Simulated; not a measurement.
# Ge_Sr in SrBr₂ by PBEsol and r²SCAN

Ge on a Sr site (Ge_Sr) in SrBr₂ (Pnma), in a supercell of 72 atoms, run with PBEsol and with r²SCAN, both on PBEsol geometries, the first with 2 × 2 × 2 k-points, the second with 1 × 1 × 1 k-points. Chemical potentials are those of the pure elements in each functional. For Sr that is the Sr-rich limit. Other conditions shift all charge states alike, by an amount that depends on the compounds of Ge too. Each panel has its own valence edge at zero. The table lists the levels that lie inside the gap in both.

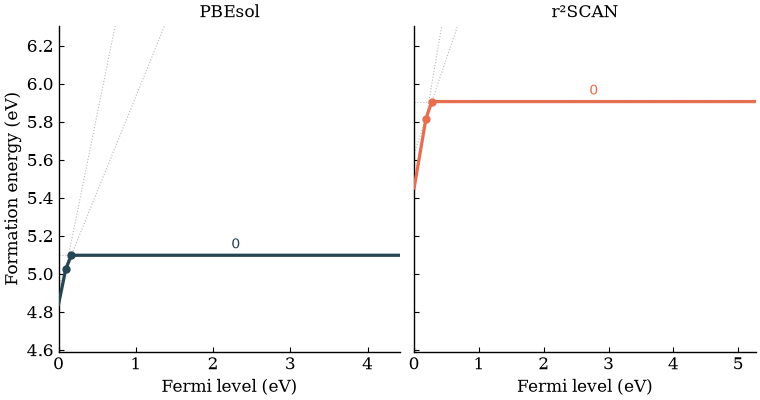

| level above the valence edge (eV) | PBEsol | r²SCAN |
| --- | --- | --- |
| ε(+2/+1) | 0.09 | 0.18 |
| ε(+1/0) | 0.17 | 0.27 |
| gap | 4.42 | 5.27 |

The gap opens from 4.42 eV in PBEsol to 5.27 eV in r²SCAN. Through the gap the lowest state goes +2 → +1 → 0 in both. Of the levels inside both gaps, counted from each one's valence edge, ε(+1/0) moves the most, up by 0.11 eV. Under these conditions the neutral defect costs 5.10 eV in PBEsol and 5.91 eV in r²SCAN. The k-points differ too, so differences of a tenth of an eV needn't come from the functional. Charge states from +2 to 0 were run. Levels within about 0.2 eV of a band edge can't be told from shallow ones in a cell of 72 atoms. Dotted lines continue the other charge states. Whether SrBr₂ takes this structure at room conditions isn't tested here.

Unless a measurement is named, the values are calculated.

Wall times in the study that this comes from, which may hold more runs than are used here, all on 4 threads of Arm Neoverse V2, shared host:

| run | level | formula | atoms | charge | k-mesh | cutoff | runs | wall time |
| --- | --- | --- | --- | --- | --- | --- | --- | --- |
| relaxation of atoms | PBEsol | Sr23GeBr48 | 72 | 0 to +2 | 1×1×1 | 420 eV | 2 | 4.2 to 8.4 min each |
| relaxation of atoms | PBEsol, spin-polarised | Sr23GeBr48 | 72 | +1 to +2 | 1×1×1 | 420 eV | 2 | 13 to 17 min each |
| relaxation of atoms and bands | PBEsol | SrBr2 | 12 | 0 | 1×3×2 | 420 eV | 1 | 78 s |
| SCF, from a saved state | PBEsol | Sr23GeBr48 | 72 | 0 to +2 | 2×2×2 | 420 eV | 5 | 4 to 4.3 min each |
| SCF and fields at the nuclei, from a saved state | PBEsol, spin-polarised | Sr23GeBr48 | 72 | +1 to +2 | 2×2×2 | 420 eV | 2 | 11 to 17 min each |
| SCF and bands | PBEsol | SrBr2 | 12 | 0 | 2×6×4 | 420 eV | 1 | 36 s |
| place-levels (post-processing) | PBEsol | Sr23GeBr48 | 72 | 0 | – | – | 1 | 0.4 s |
| SCF | r2SCAN | Sr23GeBr48 | 72 | 0 to +2 | 1×1×1 | 500 eV | 2 | 2.2 to 2.4 min each |
| SCF and fields at the nuclei | r2SCAN, spin-polarised | Sr23GeBr48 | 72 | +1 to +2 | 1×1×1 | 500 eV | 2 | 6.3 to 6.8 min each |
| SCF and bands | r2SCAN | SrBr2 | 12 | 0 | 1×3×2 | 500 eV | 1 | 2.7 min |
| place-levels (post-processing) | r2SCAN | Sr23GeBr48 | 72 | 0 | – | – | 1 | 0.22 s |

Each time is that of one step. Some steps read the files of earlier runs, which need not all be listed here.
